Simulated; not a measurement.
# AlN: band edges and thermopower

AlN in the hexagonal space group P6₃mc, a = 3.113 Å and c = 4.981 Å. The bands were computed in the unnamed code with PBE and spin–orbit coupling on 18 × 18 × 10 k-points. The curves assume rigid bands and one relaxation time τ for all carriers. The cell is the measured one.

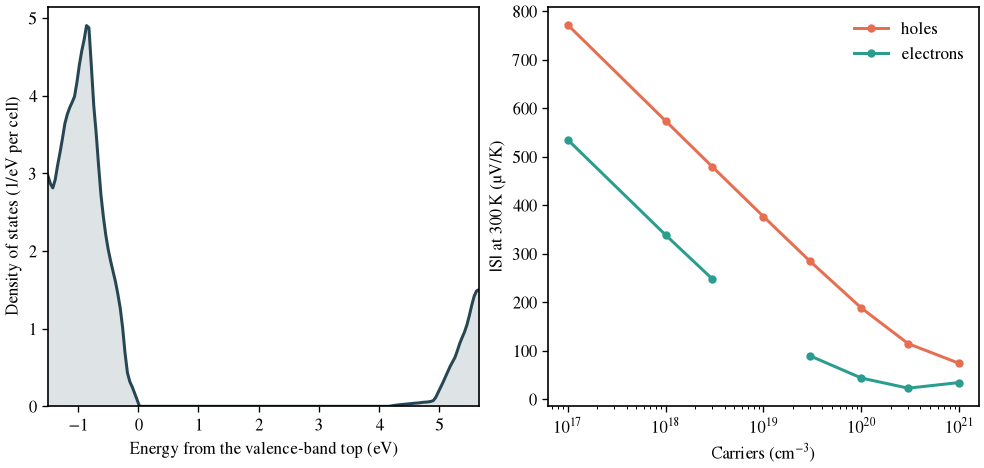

The computed gap is 4.18 eV; gaps from PBE are as a rule too small. Within 0.3 eV of the edges of the gap the cell has 0.14 states below and 0.0058 above, both spins counted. Where an edge holds more states, the same number of carriers leaves the Fermi level further out of the band, so |S| is larger for holes: 188 against 44 µV/K for electrons at 10²⁰ cm⁻³. Points that the mesh of k-points doesn't resolve are missing.

Measured cost of this study's runs, whether or not they are used above (unnamed code, PBE, spin-orbit, AlN, 4 atoms, k-mesh 9×9×6, cutoff 420 eV), all on 4 threads of Arm Neoverse V1, shared host:

| run | dense mesh | runs | wall time |
| --- | --- | --- | --- |
| SCF | – | 1 | 3.5 s |
| SCF, dense-mesh levels and bands, from a saved state | 18×18×10 | 1 | 20 s |
| SCF and states at listed k-points, from a saved state | – | 3 | 4.7 to 17 s each |
